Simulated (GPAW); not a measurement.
# Cost against accuracy in the optics of CdF2, part 2 of 2

Aim: to see which settings the spectrum of CdF2 depends on, and what each costs.

GPAW 26.7.0; DFT, PBE, plane-wave PAW (GPAW data sets), scalar-relativistic, RPA, optical limit.

So far. Step 7 (Scissors of 2 eV): ε∞ goes from 2.63 to 2.37 and the main peak goes from 10.3 to 12.3 eV, at about the same cost with the bands' step included (this step alone took 13 s, against 13 s). Step 8 (Coarser mesh, 8×8×8): Against step 3 (now k-mesh 8×8×8), the gap on the k-mesh stays at 3.07 eV.

### 9. Dielectric function on the coarser mesh, 8×8×8

The spectrum is a sum over the zone, so the mesh is the first thing to converge.

This step: DFT, PBE, plane-wave PAW (GPAW data sets), scalar-relativistic, RPA, optical limit (GPAW 26.7.0).

df.py reads:

```python
from gpaw.response.df import DielectricFunction

df = DielectricFunction('full.gpw', frequencies={'type': 'nonlinear', 'domega0': 0.03, 'omega2': 8},
                        ecut=50,
                        eta=0.15,
                        nbands=34,
                        txt='df.txt')
for direction in ['x']:
    df.get_dielectric_function(xc='RPA', direction=direction, filename=f'df_{direction}.csv')
```

Started as:

```
> OMP_NUM_THREADS=1 python df.py
```

The program printed:

```text
Using integrator: PointIntegrator
NonLinearFrequencyDescriptor(from 0.000 to 61.014 eV, 490 points)
Nonperiodic BCs:  [False False False]
Using integrator: PointIntegrator
NonLinearFrequencyDescriptor(from 0.000 to 61.014 eV, 490 points)
Nonperiodic BCs:  [False False False]

Calculating chi0 body with:
    Ground state adapter containing:
    Number of spins: 1
    Number of kpoints: 512
    Number of irreducible kpoints: 29
    Number of completely occupied states: 13
    Number of partially occupied states: 13

    Linear response parametrization:
    q_c: [0.0, 0.0, 0.0]
[...]
Calculating chi0 optical extensions with:
    Ground state adapter containing:
    Number of spins: 1
    Number of kpoints: 512
    Number of irreducible kpoints: 29
    Number of completely occupied states: 13
    Number of partially occupied states: 13

    Linear response parametrization:
    Number of frequency points: 490
    Planewave cutoff: 50.0
    Number of bands: 34
    Number of planewaves: 27
    Broadening (eta): 0.15
Integrating chi0 head and wings.

Symmetries of q_c:
    Direct symmetries (Uq -> q): 48
    Indirect symmetries (TUq -> q): 0
In total 48 allowed symmetries.

29 groups of equivalent kpoints. 94.3359375% reduction.

Integral kind: spectral function wings
```

Elapsed: 4.2 s, on 1 thread of Arm Neoverse V2, shared host; peak memory 0.23 GiB.

This step gave:

| Quantity | Value |
| --- | --- |
| electronic dielectric constant ε∞, mean over x, y and z (by symmetry where fewer were run) | 2.631 |
| centre of weight of the strongest loss peak in the window | 16.59 eV |

The sum runs over mesh points 0.25 Å⁻¹ apart with no interpolation, so peaks are partly noise of the mesh and static values carry its error.

The Im ε has structure finer than the step of the table below, so its rows give means over 1 eV, whole bins alone (the curve runs from 0 to 19.9 eV). Peaks (eV: height): base run 6.7: 1.39, 10.3: 2.60, 12.4: 2.18, 13.8: 2.39; dielectric function on the coarser mesh, 8×8×8 5.2: 1.28, 6.3: 1.55, 7.2: 1.62, 10.4: 2.58, 12.4: 2.25, 13.8: 2.39.

The runs together. Table of Im ε by photon energy; means over each step:

| photon energy (eV) | base run | dielectric function on the coarser mesh, 8×8×8 |
| --- | --- | --- |
| 1 | 0.00712 | 0.00712 |
| 2 | 0.0175 | 0.0175 |
| 3 | 0.0450 | 0.0444 |
| 4 | 0.376 | 0.365 |
| 5 | 1.02 | 1.07 |
| 6 | 1.21 | 1.21 |
| 7 | 1.29 | 1.28 |
| 8 | 1.13 | 1.10 |
| 9 | 1.23 | 1.21 |
| 10 | 2.12 | 2.13 |
| 11 | 1.52 | 1.53 |
| 12 | 1.63 | 1.65 |
| 13 | 1.73 | 1.73 |
| 14 | 2.25 | 2.22 |
| 15 | 1.54 | 1.56 |
| 16 | 1.01 | 0.959 |
| 17 | 0.740 | 0.768 |
| 18 | 0.884 | 0.885 |
| 19 | 0.806 | 0.803 |

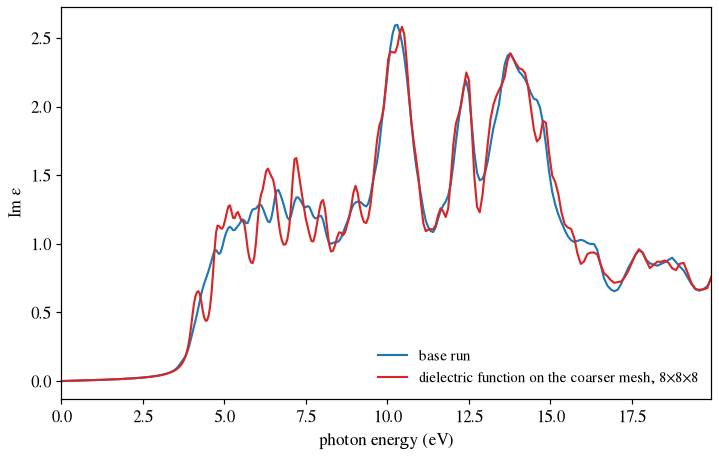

Im ε, plotted against photon energy.

ε∞ stays at 2.63, in 24 % of the base run's time with the bands' step included (this step alone took 4.2 s, against 13 s).

### 10. Cost and result

Times include the step that made the bands; memory is that of the last step alone.

Times are for 1 thread of Arm Neoverse V2, shared host. The series side by side:

| no. | run | electronic dielectric constant ε∞, mean over x, y and z (by symmetry where fewer were run) | time | memory (GiB) |
| --- | --- | --- | --- | --- |
| 1 | dielectric function, RPA | 2.630 | 1.8 min | 0.24 |
| 2 | broadening, 0.3 eV | 2.629 | 1.8 min | 0.24 |
| 3 | fewer bands | 2.458 | 1.7 min | 0.24 |
| 4 | scissors of 2 eV | 2.366 | 1.8 min | 0.24 |
| 5 | dielectric function on the coarser mesh, 8×8×8 (k not converged) | 2.631 | 26 s | 0.23 |

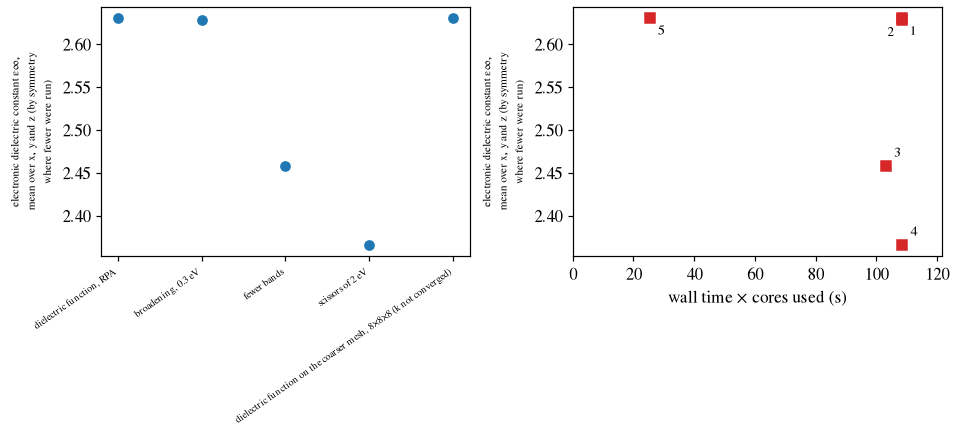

The series as plots; the last panel sets the first result against cost, with the runs numbered as in the table.

### 11. What came out

```
electronic dielectric constant ε∞, mean over x, y and z (by symmetry where fewer were run) (RPA) : 2.63
main peak of Im epsilon, first axis                                                              : 10.3 eV
```

What this shows: ε∞ moves most in “scissors of 2 eV” (-10 %) and “fewer bands” (-7 %). It changes by under 1 % in “broadening, 0.3 eV” and “dielectric function on the coarser mesh, 8×8×8”. On the mesh the gap is 3.07 eV and the least direct gap 3.53 eV, so on this mesh the band edges lie at different points. Across the runs of step 10 the electronic dielectric constant ε∞, mean over x, y and z (by symmetry where fewer were run) runs from 2.37 (scissors of 2 eV) to 2.63 (dielectric function on the coarser mesh, 8×8×8 (k not converged)), while the wall time spans a factor of 4.2. Excitons and phonon-assisted transitions are missing; PBE gaps are as a rule too small, which pulls the onset down and ε∞ up. The sum runs over mesh points, so small or evenly spaced maxima can still be ripples of the mesh. In this version of GPAW the matrix elements of the optical limit are incomplete, which can lower ε − 1 by up to a tenth where first-row anions or d states rule, and shift it by more in d metals.

[Machine, clock and banner lines and Python warnings are left out of the logs.]

[Logs are printed without paths, hosts, clocks, repeated set-up lines and the standing remarks that a program may print on its own settings, such as how far it seeks lower states.]

[Hosts, paths, dates, database ids (printed as entryN), source tags and the programs' standing remarks are cut or masked in the printed files.]
